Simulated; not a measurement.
# Single-point calculation of In$_{8}$P$_{7}$C (part 1 of 2)

In$_{8}$P$_{7}$C (slab, 16 atoms in the cell), computed with DFT PBE, scalar-relativistic, plane waves, PAW, spin-polarised.

The structure derives from an entry of the Crystallography Open Database. It belongs to a series of runs on one base structure; here: C in place of P. Figures and captions count atoms from 1; the log counts them from 0 in places.

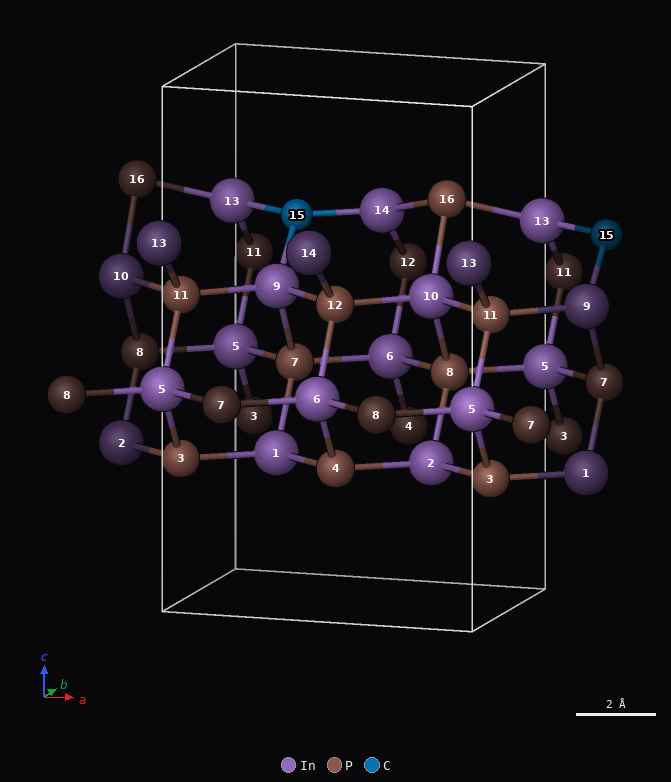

**Figure 1.** The structure as given in the input (ball-and-stick view of the cell of the calculation, with the vacuum cut short, seen slightly off an axis; neighbours outside the cell are drawn fainter; atoms are numbered from 1 in the order of the input). An atom can appear more than once, as a periodic image.

### Input file
```yaml
crystal:
  lattice:
    - [8.28870568, 0.0, 0.0]
    - [0.0, 5.861, 0.0]
    - [0.0, 0.0, 24.2165293314]
  atoms:
    - { symbol: In, position: [0.25, 0.5, 0.3716469803] }
    - { symbol: In, position: [0.75, 0.5, 0.3716469803] }
    - { symbol: P, position: [0.0, 0.25, 0.3716469803] }
    - { symbol: P, position: [0.5, 0.25, 0.3716469803] }
    - { symbol: In, position: [0.0, 0.0, 0.4572156601] }
    - { symbol: In, position: [0.5, 0.0, 0.4572156601] }
    - { symbol: P, position: [0.25, 0.75, 0.4572156601] }
    - { symbol: P, position: [0.75, 0.75, 0.4572156601] }
    - { symbol: In, position: [0.25, 0.5068280781, 0.5495007513] }
    - { symbol: In, position: [0.75, 0.4986721569, 0.549593867] }
    - { symbol: P, position: [0.0014121805, 0.2480340058, 0.5468567124] }
    - { symbol: P, position: [0.4985878195, 0.2480340058, 0.5468567124] }
    - { symbol: In, position: [0.0081238603, -0.0774280001, 0.6166933797] }
    - { symbol: In, position: [0.4918761397, -0.0774280001, 0.6166933797] }
    - { symbol: C, position: [0.25, 0.7798707676, 0.6134337169], spin: 0.57 }
    - { symbol: P, position: [0.75, 0.7147551492, 0.6437094782] }
basis:
  ecutwfc: 420.0
  fft_grid_basis: typed
kpoints:
  mp_grid: { grid: [7, 10, 1] }
hamiltonian:
  xc: pbe
  pseudopotentials: { kind: paw }
scf:
  occupations: { method: gaussian, width: 0.05 }
output:
  forces: true
  eigenvalues: true
  populations: true
  band_densities:
    - { e_range: [-2.2, -1.4] }
    - { e_range: [-1.4, -0.8] }
    - { e_range: [-0.8, -0.45] }
    - { e_range: [-0.45, 0.0] }
    - { e_range: [0.0, 0.45] }
    - { e_range: [0.45, 0.8] }
    - { e_range: [0.8, 1.4] }
    - { e_range: [1.4, 2.0] }
  band_residual_tolerance: 1.0e-05
  write_potential: true
  elf: true
  write_density: true
  volumetric_format: npy
efield:
  axis: 3
  dipole_correction: true
  ramp_width: 0.04
magnetization:
  spin_polarized: true
checkpoint:
  read: start.run
  write: ck
  compress: false
  write_wavefunctions: false
  write_every: 100000
```

Hardware: 4 threads of Arm Neoverse V2, 24 GiB of memory available, shared host.

Command:
```bash
dft run input.yaml --threads 4 --pin off --max-ram 8847MiB --backend cpu --events-out ev --progress --plain --runs-dir out
```

### The program's output
```
Warning: checkpoint.read: spin seed differs: saved b11a38d44406…, current 07e54e1b7df2…; the loaded state replaces the seed-built initial guess (but the starting_ns of a DFT+U solve that opens without the state's occupation matrices), so the run may converge into the producing seed's basin, or, where the symmetry group that follows from this deck's starting moments and starting_ns does not hold the saved magnetisation, lose that magnetisation at its first build. Where atoms have moved since the state was saved, this difference can also decide whether moments are moved with them. A self-consistent run of this deck without the state starts from its starting moments and, under a DFT+U term, its starting_ns
Engine: dft, aarch64-unknown-linux-gnu
Pseudopotentials: kind: paw
Pseudopotential: In, paw, valence charge 13, recommended cutoff 420 eV (normal), In.paw
Pseudopotential: P, paw, valence charge 5, recommended cutoff 420 eV (normal), P.paw
Pseudopotential: C, paw, valence charge 4, recommended cutoff 420 eV (normal), C.paw
Functional definition: PBE
  parameter kappa = 0.804
  parameter beta = 0.06672455060314922
  exchange = pbe_x(kappa = kappa, mu = beta*pi^2/3)
  correlation = pbe_c(beta = beta)
Crystal: 16 atoms, lattice volume = 1176.442 Å³
Basis set: ecut = 420 eV, 22909 PW (Γ), exchange–correlation on 120×80×324 points (8 copies of the dense FFT grid, shifted against one another)
Bands: 88, of which v1, the nominal top of the filled ones, is band 72 counted from 1 (71 counted from 0)
Symmetry: 2 space group operations
k-points: 24 of 70 (time reversal used)
Non-local potential: In, projectors of the file, l = 0: 2, l = 1: 2, l = 2: 2, l = 3: 2
Non-local potential: P, projectors of the file, l = 0: 2, l = 1: 2, l = 2: 2
Non-local potential: C, projectors of the file, l = 0: 2, l = 1: 2, l = 2: 1
PAW form: soft (Blöchl's): semilocal exchange-correlation on the pseudo side does not see the compensation charge
PAW one-centre angular grid: In, 590 points (default); XC on 64 Gauss nodes
PAW one-centre angular grid: P, 110 points (default); XC on 64 Gauss nodes
PAW one-centre angular grid: C, 110 points (default); XC on 64 Gauss nodes
Initial density: read from a saved state, or passed on in memory by an earlier SCF of this step, an earlier step, the calling program or the single point that the run made first
Stability of the state it starts from, as read at its close in the collinear treatment: not read, because the mixer in use, unlike msr1, does not test its closes by its own steps (another_mixer); its run was given moments
Starting moments: Σ|m| = 0.57 μB on 1 of 16 sites; this step starts from the density that it was given
Initial wavefunctions: pseudopotential atomic-orbital guess
Functional: x = pbe(κ = 0.804, μ = 0.2195149727645171), c = pbe(β = 0.06672455060314922)
iter 1 solved again at ethr=2.06e-6 eV; its pass at ethr=3.10e-3 eV (dr2=2.95e-3 eV) is discarded
SCF iter   1: F=—  HF=-50319.065105 eV  |F-HF|=—  |Δ(HF+E_count)|=         —  Δρ=7.48e-5 (↑5.26e-5 ↓7.48e-5)  dr2=2.12e-4  dr2_m=2.17e-6  M=1.000 μB ∫|m|=1.110 μB  β_m=1.20  ethr=2.06e-6  p=0.030 e·Å  D=4.63e-3 V/Å  ΔV_dip=-0.11 eV  dr2_dipole=6.06e-7  V_vac-E_F(+/−)=4.47/4.58 eV  ⟨swp⟩=4.8  Hψ=31963  notcnv=0
efield: sawtooth ramp at fractional position 0.9800 (handed on by an earlier solve), width 0.0400; the density the first Hamiltonian is built on has a dipole p = 0.030 e·Å; the dipole correction subtracts the counter field D = 4.63e-3 V/Å, which shifts the + side's vacuum level by -0.11 eV against the − side's; the planar-averaged density in the ramp window peaks in size at 2.2e-8 e/Å³
preconditioner: auto → Resta (q_TF=auto, 1.920 Å⁻¹)  ε∞=2.0  [insulator: Δε(μ)=0.399 eV  Ē_g=12.768 eV  σ=0.050 eV  W_gap=1.00  n_scr=140 (ndim 8)  ℏωp=12.9 eV  f_vac=0.607  D(μ)=0.00/eV (n_scr^D=0)  ε∞_Penn≈2.0  vacuum switching on, ρ_ref=1.2e-2 e/Å³]
spin=Collinear: Resta preconditioning applied to the charge; magnetization (m = ρ↑ − ρ↓) channel mixes plain (no charge-response kernel on spin).
SCF iter   2: F=—  HF=-50319.065074 eV  |F-HF|=—  |Δ(HF+E_count)|=   3.08e-5  Δρ=4.29e-5 (↑4.00e-5 ↓4.29e-5)  dr2=7.04e-5  dr2_m=6.12e-8  M=1.000 μB ∫|m|=1.110 μB  β_m=1.20  ethr=1.48e-7  p=0.030 e·Å  D=4.56e-3 V/Å  ΔV_dip=-0.11 eV  dr2_dipole=1.38e-6  V_vac-E_F(+/−)=4.47/4.58 eV  ⟨swp⟩=2.0  Hψ=5426  notcnv=0  κ⁻¹=1.0e0(r=1)
density mixer auto → broyden: gapped, with many states about μ (density of states about μ 0.37 of a free-electron gas's, 140 screened modes)
SCF iter   3: F=—  HF=-50319.065126 eV  |F-HF|=—  |Δ(HF+E_count)|=   5.22e-5  Δρ=2.41e-5 (↑2.41e-5 ↓2.39e-5)  dr2=2.70e-5  dr2_m=5.43e-9  M=1.000 μB ∫|m|=1.110 μB  β_m=1.20  ethr=4.92e-8  p=0.031 e·Å  D=4.70e-3 V/Å  ΔV_dip=-0.11 eV  dr2_dipole=1.90e-6  V_vac-E_F(+/−)=4.47/4.58 eV  ⟨swp⟩=1.2  Hψ=4388  notcnv=0  κ⁻¹=4.0e-1(r=2)
SCF iter   4: F=—  HF=-50319.065122 eV  |F-HF|=—  |Δ(HF+E_count)|=   4.33e-6  Δρ=1.05e-5 (↑1.05e-5 ↓9.99e-6)  dr2=5.98e-6  dr2_m=6.70e-9  M=1.000 μB ∫|m|=1.110 μB  β_m=1.20  ethr=1.88e-8  p=0.030 e·Å  D=4.60e-3 V/Å  ΔV_dip=-0.11 eV  dr2_dipole=8.42e-7  V_vac-E_F(+/−)=4.47/4.58 eV  ⟨swp⟩=2.1  Hψ=4996  notcnv=0  κ⁻¹=1.2e-1(r=3)
SCF iter   5: F=—  HF=-50319.065122 eV  |F-HF|=—  |Δ(HF+E_count)|=   5.76e-7  Δρ=3.21e-6 (↑3.16e-6 ↓3.21e-6)  dr2=5.83e-7  dr2_m=1.66e-9  M=1.000 μB ∫|m|=1.110 μB  β_m=1.20  ethr=4.19e-9  p=0.030 e·Å  D=4.65e-3 V/Å  ΔV_dip=-0.11 eV  dr2_dipole=3.61e-9  V_vac-E_F(+/−)=4.47/4.58 eV  ⟨swp⟩=2.3  Hψ=6124  notcnv=0  κ⁻¹=4.3e-3(r=4)
SCF iter   6: F=-50319.065122 eV  HF=-50319.065122 eV  |F-HF|=4.42e-8  |Δ(HF+E_count)|=   6.90e-8  Δρ=1.28e-6 (↑1.28e-6 ↓1.23e-6)  dr2=8.96e-8  dr2_m=6.82e-10  M=1.000 μB ∫|m|=1.110 μB  ethr=6.99e-11  p=0.030 e·Å  D=4.65e-3 V/Å  ΔV_dip=-0.11 eV  dr2_dipole=1.81e-9  V_vac-E_F(+/−)=4.47/4.58 eV  ⟨swp⟩=21.0  Hψ=44597  notcnv=0
SCF 1 converged in 6 iterations: F = -50319.065122 eV  dr2 = 8.96e-8
  greatest PAW one-centre occupation: 0.983 electrons in one spin orbital (limit 2), on the In atom at site 12 (counted from 0), in its partial waves of l = 2
WARN: The output density's exchange-correlation potential varies sharply where the density is thin. Do not read a vacuum level from v_tot or v_xc, or from such a field of the output density. On a cell that repeats whose density bears no net charge and no dipole along the vacuum's axis use v_es (v_loc + v_h of the components); under efield.dipole_correction with no amplitude use v_es + v_field, which holds any external_charges[].barrier, or the levels of the report's work_function block, which leave it out; under a non-zero efield.amplitude the vacuum is tilted and has no level; on a cell that repeats and bears such a dipole with no correction it is tilted too, and efield.dipole_correction with no amplitude gives each side of its ramp a level where efield: is served; in a cell that repeats whose density bears a net charge (total_charge, or a fill off its count) it is curved and has none; of a slab under crystal.periodic whose density bears no net charge use v_es, which has a level on each side, short of where the two are joined; of another it falls or rises all the way out and has none; of a slab beside external_charges read slab_vacuum_level instead, which it has where they leave it neutral. The grid or the basis barely resolves most such structure, and the values can differ between equally converged runs; as a rule a tighter scf.convergence.dr2_threshold does not remove it. Where the density itself ripples (under the LDA too) a higher basis.ecutwfc lessens it. The files hold the spikes' plane waves up to the density's cutoff. Files: v_tot_of_output_density and the like, and their columns of v_z.tsv (output.write_potential); v_xc_of_output_density and the like, and their columns of v_comp_z.tsv (output.write_potential_components). Measured: with its Gaussian average of σ = 0.25 Å subtracted twice, the exchange-correlation potential is over 0.1 eV at 445 of the grid points where the equally averaged density (valence and model cores) is under 1e-3 e/Å³, and 0.504 eV at the most among them, at an averaged density of 3.3e-8 e/Å³. The input density's (outcome.potential() and, of a run that writes arrays, v_tot and v_xc) is over 0.1 eV, so measured, at 327 points of its own thin density, 0.288 eV at the most. See output.write_potential in the manual, Limitations
this state was not tested for a lower state beside it, because the mixer in use, unlike msr1, does not test its closes by its own steps (another_mixer; see scf.mixing.algorithm and scf.lower_state_search)
SCF converged after 6 iterations
Magnetization: 1.0000 μB (72.0000 up, 71.0000 down)
Absolute magnetization: 1.1123 μB (∫|ρ↑−ρ↓|, with the PAW one-centre terms)
Spin contamination: 0.0085 ħ² per cell (⟨S²⟩ above its minimum at these occupations)
Per-site moments (μB) at R_I (Å): [(0.004734935106755386, 1.0468785706249015), (0.001392628061405344, 1.0468785706249015), (0.0049772324214611635, 1.0468785706249015), (0.00497723242146119, 1.0468785706249015), (0.0006988679453149663, 1.0468785706249015), (0.0006988679453149237, 1.0468785706249015), (0.014044337084763048, 1.0468785706249015), (0.004897612799744995, 1.0468785706249015), (0.0027491671290987515, 0.9184959316370955), (0.00564318659273692, 1.0520681478945542), (0.02420555070432687, 1.0518296617956417), (0.02420555070432696, 1.0518296617956417), (0.004265200630416436, 0.8966665665870793), (0.004265200630416347, 0.8966665665870793), (0.5202900315441991, 0.8966665665870793), (-0.0025234020381661375, 1.0507905386432315)]
Free energy (F): -50319.065122 eV
Harris-Foulkes:  -50319.065122 eV  (|F-HF|=4.42e-8)
Internal energy: -50319.065122 eV  (E = F + TS)
E sigma→0 (E₀):  -50319.065122 eV
Fermi energy:    -0.635444 eV
Dipole field:    D = 0.004669 V/Å  (p = 0.030355 e·Å, saw-weighted, corrected)
Work function:   Φ+ = 4.4700 eV   Φ− = 4.5831 eV
Levels:          The Fermi level and band energies are counted from a zero that moves with the ramp; work functions are not
--- Per-component energies (eV) ---
  E_band       = -1516.469576
  E_kinetic    = 2504.424926
  E_local      = -80677.888993  (includes V_loc(G=0)·N_el)
  E_nonlocal   = 3203.031531
  E_hartree    = 38603.273194
  E_xc         = -2190.249653
  E_vxc        = -1264.682999  (∫ρ·V_xc dr)
  E_paw        = -37324.992932  (= ΣΔE_a)
  E_vpaw       = -2487.923412  (= ΣTr[D̂ρ^β])
  E_aug_tail   = 0.000235  (compensation charges beyond the density's cutoff)
  E_efield     = 0.000071  (sawtooth field / dipole correction)
  E_vefield    = 0.022511  (∫n·V_field dr)
  E_ewald      = 25563.336499
  E_smearing   = -0.000000  (= −TS)
  E_closure    = -0.000000  (closes the sum)
  Σ components = -50319.065122   (vs F -50319.065122, Δ=0.00e0)
```

Run time: the run behind this (16 atoms in its input) took 3.5 min of wall time on 4 threads of Arm Neoverse V2. The machine was shared, and the program was a development build.
